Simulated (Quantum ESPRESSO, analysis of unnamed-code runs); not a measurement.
# Vibrations at H_F in ScOF (P2_1/c) from displaced atoms (Quantum ESPRESSO)

Aim: the highest vibrational modes at H_F in ScOF (P2_1/c), charge 0, from forces under small displacements. Model: a cell of 48 host atoms with 1 F taken out and 1 H put in.

Method: Quantum ESPRESSO plane-wave DFT, PBEsol, GBRV 1.5 PBEsol potentials; relaxation and finite-displacement force constants of a defect supercell, in Quantum ESPRESSO 7.5.

### Step 1. Set-up

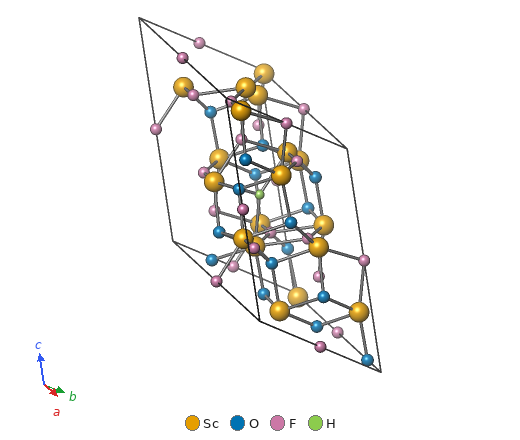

The starting structure, seen slightly off an axis (scandium orange, oxygen blue, fluorine pink, hydrogen green). Bonds to atoms that aren't drawn are left out. Some periodic images of atoms are drawn too.

The cell holds 48 atoms: 16 Sc, 16 O, 15 F and 1 H. Its edges and angles: a = 9.449 Å, b = 8.408 Å, c = 9.449 Å, α = 109.8°, β = 114.3°, γ = 108.8°. It derives from ScOF. Nearest the centre at fractional (0.492, 0.801, 0.635): H34 at 0.03 Å, Sc11 at 2.13 Å, Sc14 at 2.18 Å, Sc1 at 2.27 Å, O21 at 2.56 Å, F44 at 2.57 Å, F47 at 2.71 Å, F46 at 2.72 Å.

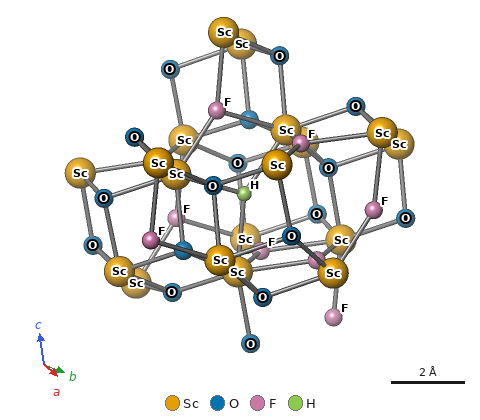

The atoms within 5 Å of the centre.

The host's cell was relaxed beforehand at this level; the supercell's shortest repeat is 8.4 Å, and it is sampled at the zone centre.

### Step 2. Relaxation

Harmonic modes want a structure without forces; the start is slightly displaced and has no symmetry.

pw.in

```
&CONTROL
  calculation = 'relax'
  prefix = 'pwscf'
  outdir = './tmp'
  pseudo_dir = './pseudo'
  tprnfor = .true.
  disk_io = 'low'
  nstep = 90
  forc_conv_thr = 0.00047
  etot_conv_thr = 0.0001
/
&SYSTEM
  ibrav = 0
  nat = 48
  ntyp = 4
  ecutwfc = 45
  ecutrho = 360
  nbnd = 197
  occupations = 'smearing'
  smearing = 'fd'
  degauss = 0.00073499
  nosym = .true.
/
&ELECTRONS
  conv_thr = 5d-08
  electron_maxstep = 100
  mixing_beta = 0.5
/
&IONS
  ion_dynamics = 'bfgs'
/
ATOMIC_SPECIES
Sc    44.9559 sc_pbesol_v1.uspp.F.UPF
O     15.9990 o_pbesol_v1.2.uspp.F.UPF
F     18.9984 f_pbesol_v1.4.uspp.F.UPF
H      1.0080 h_pbesol_v1.4.uspp.F.UPF
CELL_PARAMETERS bohr
 -11.4336570409    9.6810298656    9.7154268436
   8.0403634309   -9.6810298656    9.6989618613
  11.4336570409    9.6810298656   -9.7154268436
ATOMIC_POSITIONS bohr
Sc     6.2334100531    4.5885693893    2.7711590870
Sc     4.5774988444   -5.1189925690   12.4667728871
Sc    -5.2113263090    4.5635811051   12.5209991437
Sc     4.5782586774    4.5765743347   12.4906974653
Sc     2.6694517912   -0.3308238349    2.0868350333
Sc    12.4041485983   -0.2619098621    1.9888570688
Sc     2.6610675857    9.3704883626    2.0219115938
Sc     0.9811649661   -0.3061303899   11.6879939846
Sc     3.4996370817    5.0927646546   -2.7922063115
Sc    13.2304471756    5.1196250705   -2.7503304810
Sc     3.4634667017   14.8773986549   -2.7749374447
Sc     1.7535276695    5.1717483652    6.9234841592
Sc     7.0857210782    9.9595855393   -2.0025247474
Sc     5.4258916509    0.2793867883    7.6646231851
Sc    -4.3388261710    9.9715577214    7.6729335664
Sc     5.3895957751    9.9143342837    7.6577893869
O      5.2951182437    7.1989007078    0.1412183518
O      3.5941136174   -2.4666667106    9.7989523083
O     -6.1821545029    7.1906299162    9.7912906708
O      3.5930756907    7.2053625307    9.8458391104
O      3.5622257492    2.3776929739    4.7818812671
O     13.3542959058    2.3812171273    4.7526765560
O      3.6067699867   12.0850508094    4.7300558028
O      1.9441644629    2.4162111878   14.4766723706
O      4.4778028588    2.4711896471   -0.1733601452
O     14.1757159312    2.4682227942   -0.1303490126
O      4.4906001072   12.1727899784   -0.0837245822
O      2.8198026012    2.4764967052    9.6204872192
O      6.0926183391    7.3363155533   -4.7753100544
O      4.4294446642   -2.3123858935    4.9316498161
O     -5.3017302470    7.3163343226    5.0237409506
O      4.4150456519    7.3301634009    4.9900295121
F     -1.6533135446    3.1110418783    6.4033521250
H      8.0938296732    3.1472819210    6.3305953470
F     -1.6786426815   12.8615863884    6.3933682152
F     -3.3803198973    3.1782190356   16.0836550461
F     10.5727973022    8.0621841754   -1.5672792085
F      8.8549979637   -1.6278941795    8.1330117296
F     -0.8970720340    7.9789955978    8.2138534756
F      8.8709444884    8.0040068853    8.1355273308
F     11.4076612606    6.4979936463   -6.3852463534
F      9.7268937450   -3.1461558398    3.2887436560
F     -0.0127562204    6.5307325605    3.3104674609
F      9.7139280017    6.5396109383    3.3172055939
F     -0.8490031065    1.6537895078    1.5681440623
F      8.9246936188    1.7152464042    1.5086549746
F     -0.8308768307   11.3612537636    1.5108631205
F     -2.4946774838    1.6755342930   11.2811165634
K_POINTS gamma
```

Launch:

```console
$ OMP_NUM_THREADS=1 mpirun -n 4 pw.x -in pw.in > pw.out
```

Log:

```text
[shortened: banners, details of potentials and solvers, and blank lines are left out]
     gamma-point specific algorithms are used
     one sub-group per band group will be used
     scalapack distributed-memory algorithm (size of sub-group:  2*  2 procs)
     bravais-lattice index     =            0
     lattice parameter (alat)  =      17.8561  a.u.
     unit-cell volume          =    3659.6261 (a.u.)^3
     number of atoms/cell      =           48
     number of atomic types    =            4
     number of electrons       =       378.00
     number of Kohn-Sham states=          197
     kinetic-energy cutoff     =      45.0000  Ry
     charge density cutoff     =     360.0000  Ry
     scf convergence threshold =      5.0E-08
     mixing beta               =       0.5000
     number of iterations used =            8  plain     mixing
     energy convergence thresh.=      1.0E-04
     force convergence thresh. =      4.7E-04
     Exchange-correlation= SLA  PW   PSX  PSC
                           (   1   4  10   8   0   0   0)
     nstep                     =           90
     crystal axes: (cart. coord. in units of alat)
               a(1) = (  -0.640322   0.542169   0.544096 )
               a(2) = (   0.450287  -0.542169   0.543174 )
               a(3) = (   0.640322   0.542169  -0.544096 )
     PseudoPot. # 1 for Sc read from file:
     sc_pbesol_v1.uspp.F.UPF
     Pseudo is Ultrasoft + core correction, Zval = 11.0
[...]
PseudoPot. # 2 for O  read from file:
     o_pbesol_v1.2.uspp.F.UPF
     Pseudo is Ultrasoft + core correction, Zval =  6.0
[...]
PseudoPot. # 3 for F  read from file:
     f_pbesol_v1.4.uspp.F.UPF
     Pseudo is Ultrasoft, Zval =  7.0
     PseudoPot. # 4 for H  read from file:
     h_pbesol_v1.4.uspp.F.UPF
     Pseudo is Ultrasoft, Zval =  1.0
     atomic species   valence    mass     pseudopotential
     Sc               11.00    44.95590     Sc( 1.00)
     O                 6.00    15.99900     O ( 1.00)
     F                 7.00    18.99840     F ( 1.00)
     H                 1.00     1.00800     H ( 1.00)
     No symmetry found
     site n.     atom                  positions (alat units)
         1        Sc     tau(   1) = (   0.3490913   0.2569749   0.1551940  )
         2        Sc     tau(   2) = (   0.2563549  -0.2866803   0.6981800  )
         3        Sc     tau(   3) = (  -0.2918513   0.2555754   0.7012168  )
         4        Sc     tau(   4) = (   0.2563974   0.2563031   0.6995198  )
[...]
number of k points=     1  Fermi-Dirac smearing, width (Ry)=  0.0007
                       cart. coord. in units 2pi/alat
        k(    1) = (   0.0000000   0.0000000   0.0000000), wk =   2.0000000
     Dense  grid:   210985 G-vectors     FFT dimensions: ( 108,  96, 108)
     Smooth grid:    74615 G-vectors     FFT dimensions: (  80,  72,  80)
     Check: negative core charge=   -0.000002
     starting charge     377.9639, renormalised to     378.0000
     Self-consistent Calculation
     iteration #  1     ecut=    45.00 Ry     beta= 0.50
     total energy              =   -2756.13260550 Ry
     estimated scf accuracy    <      12.44900225 Ry
     iteration #  2     ecut=    45.00 Ry     beta= 0.50
     total energy              =   -2759.33837515 Ry
     estimated scf accuracy    <       7.38580111 Ry
     iteration #  3     ecut=    45.00 Ry     beta= 0.50
     total energy              =   -2760.67204649 Ry
     estimated scf accuracy    <       0.15616820 Ry
[...]
c_bands:  2 eigenvalues not converged
[...]
[... 114 further cycles ...]
[...]
estimated scf accuracy    <       0.00000004 Ry
     iteration #  4     ecut=    45.00 Ry     beta= 0.50
     total energy              =   -2760.79166984 Ry
     estimated scf accuracy    <          6.1E-09 Ry
     iteration #  5     ecut=    45.00 Ry     beta= 0.50
     total energy              =   -2760.79166984 Ry
     estimated scf accuracy    <          7.7E-10 Ry
     iteration #  6     ecut=    45.00 Ry     beta= 0.50
     End of self-consistent calculation
          k = 0.0000 0.0000 0.0000 (  9308 PWs)   bands (ev):
   -39.6996 -39.6799 -39.6760 -39.6704 -39.6675 -39.6619 -39.6606 -39.6521
   -39.6490 -39.6455 -39.6443 -39.6411 -39.6368 -39.5571 -39.5561 -39.5471
   -18.9264 -18.8759 -18.8316 -18.8021 -18.7966 -18.7663 -18.7541 -18.7398
   -18.7358 -18.7222 -18.7099 -18.7063 -18.7055 -18.6991 -18.6508 -18.6062
[...]
the Fermi energy is     9.1155 ev
!    total energy              =   -2760.79166984 Ry
     estimated scf accuracy    <          8.1E-11 Ry
     smearing contrib. (-TS)   =       0.00000000 Ry
     internal energy E=F+TS    =   -2760.79166984 Ry
     The total energy is F=E-TS. E is the sum of the following terms:
     one-electron contribution =    -991.27453805 Ry
     hartree contribution      =     684.79382374 Ry
     xc contribution           =    -468.22153791 Ry
     ewald contribution        =   -1986.08941762 Ry
     convergence has been achieved in   6 iterations
     Forces acting on atoms (cartesian axes, Ry/au):
     atom    1 type  1   force =    -0.00008295    0.00004233    0.00002348
     atom    2 type  1   force =    -0.00023867    0.00013562    0.00023633
     atom    3 type  1   force =     0.00006564   -0.00026142   -0.00017052
     atom    4 type  1   force =     0.00015780    0.00018700   -0.00008218
[...]
Total force =     0.001988     Total SCF correction =     0.000029
     Energy error            =      7.4E-06 Ry
     Gradient error          =      4.7E-04 Ry/Bohr
     number of scf cycles    =  18
     number of bfgs steps    =  17
     energy             old  =   -2760.7916624467 Ry
     energy             new  =   -2760.7916698405 Ry
     CASE: energy            _new < energy            _old
     new trust radius        =       0.0040024773 bohr
     new conv_thr            =       0.0000000005 Ry
ATOMIC_POSITIONS (bohr)
Sc               6.2746080304        4.5696476426        2.8085385680
Sc               4.5525147681       -5.1084258665       12.5050735375
Sc              -5.1887993647        4.5749973024       12.5046722833
Sc               4.5596074135        4.5765484235       12.4989626970
[...]
Check: negative core charge=   -0.000002
     Self-consistent Calculation
     iteration #  1     ecut=    45.00 Ry     beta= 0.50
     total energy              =   -2760.79167671 Ry
     estimated scf accuracy    <       0.00000417 Ry
     iteration #  2     ecut=    45.00 Ry     beta= 0.50
     total energy              =   -2760.79167687 Ry
     estimated scf accuracy    <       0.00000056 Ry
     iteration #  3     ecut=    45.00 Ry     beta= 0.50
     total energy              =   -2760.79167695 Ry
     estimated scf accuracy    <       0.00000004 Ry
     iteration #  4     ecut=    45.00 Ry     beta= 0.50
     total energy              =   -2760.79167696 Ry
     estimated scf accuracy    <          7.2E-09 Ry
     iteration #  5     ecut=    45.00 Ry     beta= 0.50
     total energy              =   -2760.79167696 Ry
     estimated scf accuracy    <          7.0E-10 Ry
     iteration #  6     ecut=    45.00 Ry     beta= 0.50
     End of self-consistent calculation
          k = 0.0000 0.0000 0.0000 (  9308 PWs)   bands (ev):
   -39.6994 -39.6796 -39.6756 -39.6702 -39.6672 -39.6617 -39.6605 -39.6520
   -39.6491 -39.6454 -39.6441 -39.6411 -39.6369 -39.5572 -39.5561 -39.5467
   -18.9263 -18.8758 -18.8315 -18.8020 -18.7964 -18.7662 -18.7539 -18.7398
   -18.7356 -18.7222 -18.7098 -18.7060 -18.7052 -18.6989 -18.6506 -18.6061
[...]
the Fermi energy is     9.1157 ev
!    total energy              =   -2760.79167696 Ry
     estimated scf accuracy    <          8.5E-11 Ry
     smearing contrib. (-TS)   =       0.00000000 Ry
     internal energy E=F+TS    =   -2760.79167696 Ry
     The total energy is F=E-TS. E is the sum of the following terms:
     one-electron contribution =    -991.29016806 Ry
     hartree contribution      =     684.80271917 Ry
     xc contribution           =    -468.22189287 Ry
     ewald contribution        =   -1986.08233520 Ry
     convergence has been achieved in   6 iterations
     Forces acting on atoms (cartesian axes, Ry/au):
     atom    1 type  1   force =     0.00002425    0.00017673   -0.00005866
     atom    2 type  1   force =    -0.00013019    0.00021893    0.00014726
     atom    3 type  1   force =     0.00017372   -0.00026265   -0.00032596
     atom    4 type  1   force =     0.00014513    0.00023828   -0.00023879
[...]
Total force =     0.001929     Total SCF correction =     0.000033
     Energy error            =      7.1E-06 Ry
     Gradient error          =      3.6E-04 Ry/Bohr
     bfgs converged in  19 scf cycles and  18 bfgs steps
     (criteria: energy <  1.0E-04 Ry, force <  4.7E-04 Ry/Bohr)
     End of BFGS Geometry Optimization
     Final energy             =   -2760.7916769633 Ry
Begin final coordinates
ATOMIC_POSITIONS (bohr)
Sc               6.2746080304        4.5696476426        2.8085385680
Sc               4.5525147681       -5.1084258665       12.5050735375
Sc              -5.1887993647        4.5749973024       12.5046722833
Sc               4.5596074135        4.5765484235       12.4989626970
[...]
End final coordinates
   JOB DONE.
```

It took 5.5 min on 4 MPI ranks of Arm Neoverse V2, shared host; peak memory 1.2 GiB; 22 min of CPU time.

Step by step:

```csv
step,energy less that of the first step (eV)
0,0.0000
1,-0.1662
2,-0.2292
3,-0.2401
4,-0.2484
5,-0.2537
6,-0.2554
7,-0.2573
8,-0.2585
9,-0.2590
10,-0.2595
11,-0.2600
12,-0.2603
13,-0.2606
14,-0.2608
15,-0.2609
16,-0.2610
17,-0.2611
18,-0.2612
```

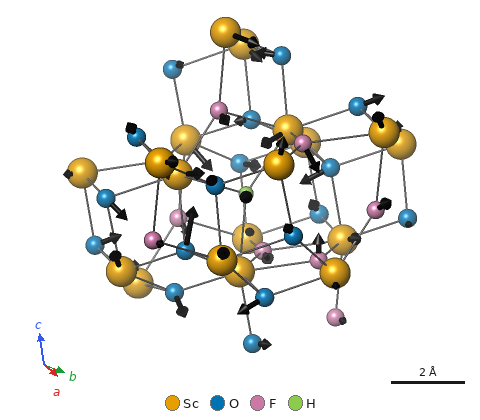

Displacements in the relaxation near the centre, exaggerated; the longest in the cell stands for 0.06 Å.

The atoms that moved most (Å):

```csv
atom,dx,dy,dz,length
O21,0.060,0.005,-0.014,0.062
F37,-0.011,-0.040,0.028,0.050
Sc8,-0.017,0.025,0.038,0.048
H34,-0.033,0.033,0.005,0.047
Sc11,0.001,-0.042,-0.020,0.047
F45,0.025,0.027,-0.023,0.044
O30,0.003,-0.036,0.020,0.042
Sc6,-0.017,-0.005,0.035,0.039
```

From the first step to the last the energy fell by 0.261 eV, and the largest move was 0.06 Å (O21).

### Step 3. Displaced atoms

Forces at +u and −u give one row of force constants by a central difference; the threshold is tighter, since small differences of forces are read.

4 atoms, the light atom and those nearest to it (Sc1, Sc11, Sc14 and H34) are moved by ±0.015 Å along x, y and z, one at a time: 24 runs. The first:

pw.in

```
&CONTROL
  calculation = 'scf'
  prefix = 'pwscf'
  outdir = './tmp'
  pseudo_dir = './pseudo'
  tprnfor = .true.
  disk_io = 'low'
/
&SYSTEM
  ibrav = 0
  nat = 48
  ntyp = 4
  ecutwfc = 45
  ecutrho = 360
  nbnd = 197
  occupations = 'smearing'
  smearing = 'fd'
  degauss = 0.00073499
  nosym = .true.
/
&ELECTRONS
  conv_thr = 1d-09
  electron_maxstep = 100
  mixing_beta = 0.5
  startingpot = 'file'
  startingwfc = 'file'
/
ATOMIC_SPECIES
Sc    44.9559 sc_pbesol_v1.uspp.F.UPF
O     15.9990 o_pbesol_v1.2.uspp.F.UPF
F     18.9984 f_pbesol_v1.4.uspp.F.UPF
H      1.0080 h_pbesol_v1.4.uspp.F.UPF
CELL_PARAMETERS bohr
 -11.4336570409    9.6810298656    9.7154268436
   8.0403634309   -9.6810298656    9.6989618613
  11.4336570409    9.6810298656   -9.7154268436
ATOMIC_POSITIONS bohr
Sc     6.3029539223    4.5696476426    2.8085385680
Sc     4.5525147680   -5.1084258665   12.5050735376
[... 8 atom lines left out ...]
Sc     3.4655126061   14.7970856771   -2.8119295792
[... 2 atom lines left out ...]
Sc     5.4145399024    0.2840557098    7.6365469522
[... 6 atom lines left out ...]
O      3.6759686900    2.3872084680    4.7547210383
[... 12 atom lines left out ...]
H      8.0322554362    3.2105407870    6.3392967931
[... 9 atom lines left out ...]
F      9.7185808256    6.5057903937    3.3422498955
[... 3 atom lines left out ...]
F     -2.5225010727    1.6896112351   11.2312854875
K_POINTS gamma
```

Log:

```text
[shortened: banners, details of potentials and solvers, and blank lines are left out]
[banner, memory and clock lines left out]
     gamma-point specific algorithms are used
     one sub-group per band group will be used
     bravais-lattice index     =            0
     lattice parameter (alat)  =      17.8561  a.u.
     unit-cell volume          =    3659.6261 (a.u.)^3
     number of atoms/cell      =           48
     number of atomic types    =            4
     number of electrons       =       378.00
     number of Kohn-Sham states=          197
     kinetic-energy cutoff     =      45.0000  Ry
     charge density cutoff     =     360.0000  Ry
     scf convergence threshold =      1.0E-09
     mixing beta               =       0.5000
     number of iterations used =            8  plain     mixing
     Exchange-correlation= SLA  PW   PSX  PSC
                           (   1   4  10   8   0   0   0)
     crystal axes: (cart. coord. in units of alat)
[...]
Check: negative core charge=   -0.000002
     The initial density is read from file :
     ./tmp/pwscf.save/charge-density
     Self-consistent Calculation
     iteration #  1     ecut=    45.00 Ry     beta= 0.50
     total energy              =   -2760.77582529 Ry
     estimated scf accuracy    <       0.06355042 Ry
     iteration #  2     ecut=    45.00 Ry     beta= 0.50
[...]
total energy              =   -2760.79153556 Ry
     estimated scf accuracy    <          1.2E-09 Ry
     iteration # 11     ecut=    45.00 Ry     beta= 0.50
[...]
k = 0.0000 0.0000 0.0000 (  9308 PWs)   bands (ev):
   -39.6968 -39.6727 -39.6718 -39.6680 -39.6658 -39.6599 -39.6586 -39.6493
[...]
the Fermi energy is     9.1190 ev
!    total energy              =   -2760.79153556 Ry
     estimated scf accuracy    <          1.7E-10 Ry
[...]
convergence has been achieved in  11 iterations
     Forces acting on atoms (cartesian axes, Ry/au):
     atom    1 type  1   force =    -0.01000648   -0.00018155    0.00003468
[...]
Total force =     0.011568     Total SCF correction =     0.000035
```

Elapsed: 25 s, on 4 MPI ranks; peak memory 1.2 GiB; 98 s of CPU time.

Force on H34 when it is itself moved (eV/Å):

```csv
move,Fx,Fy,Fz
−x,0.0631,0.0126,0.0045
+x,-0.0616,-0.0264,-0.0093
−y,0.0206,0.0367,-0.0109
+y,-0.0183,-0.0498,0.0060
−z,0.0083,-0.0152,0.0409
+z,-0.0055,0.0016,-0.0446
```

The 24 runs took 9.4 min together.

### Step 4. The modes

The force constants among the moved atoms are symmetrised, corrected on the diagonal by the sum over all atoms, weighted by the masses and diagonalised.

Frequencies (cm⁻¹): 266, 270, 293, 298, 304, 312, 321, 339, 347, 669, 941, 1160.

The highest, neighbours within 1.3 cm⁻¹ together:

```csv
mode (cm⁻¹),modes,mostly on,share
1160,1,H34,1.00
941,1,H34,1.00
669,1,H34,0.99
347,1,3 Sc atoms,1.00
339,1,3 Sc atoms,1.00
321,1,3 Sc atoms,1.00
312,1,2 Sc atoms,0.99
304,1,3 Sc atoms,0.99
```

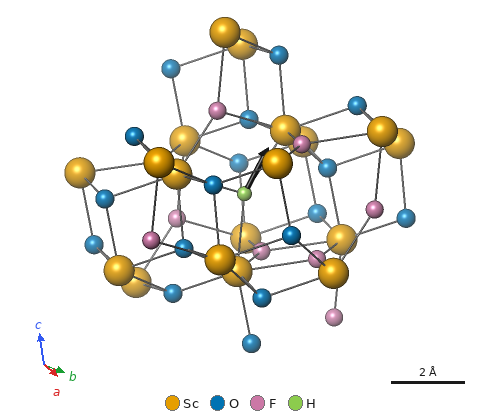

Displacements in the mode at 1160 cm⁻¹; arrows are exaggerated.

With one mass changed (modes that lie mostly on that atom and can be followed):

```csv
atom,new mass (u),mode (cm⁻¹),with the new mass (cm⁻¹),old over new
H34,2.014,1160,822,1.412
H34,2.014,941,667,1.411
H34,2.014,669,478,1.400
```

### Step 5. What came out

- atoms displaced: 4
- highest modes: 1160, 941, 669, 347 cm⁻¹
- highest mode lies on: H34, share 1.00

**Reading.** The highest mode lies at 1160 cm⁻¹, with a share of 1.00 on H34. In the relaxed cell the nearest neighbours of H34 are Sc11 at 2.12 Å, Sc14 at 2.19 Å and Sc1 at 2.21 Å. Whether the electrons beyond those of H⁺ bind to the hydrogen or fill the cell's lowest conduction state wasn't tested here. A mass of 2.01 u on H34 moves the 1160 cm⁻¹ mode to 822 cm⁻¹, a ratio of 1.412 against 1.414 for the atom alone on a fixed wall. The host's spectrum isn't part of this session; modes inside it are discrete here only because the other atoms are held. The runs told in this session's steps took 15 min of wall time together, on 4 MPI ranks. Limits: harmonic modes at zero temperature, one cell at the zone centre, and PBEsol's own bond lengths, which move frequencies by a few per cent; hydrogen in a bridge or a short hydrogen bond is strongly anharmonic, and modes on the outer displaced atoms depend on the cut.

[Logs are printed without paths, hosts, clocks, repeated set-up lines and the standing remarks that a program may print on its own settings, such as how far it seeks lower states.]

[Hosts, paths, dates, database ids (printed as entryN), source tags and the programs' standing remarks are cut or masked in the printed files.]
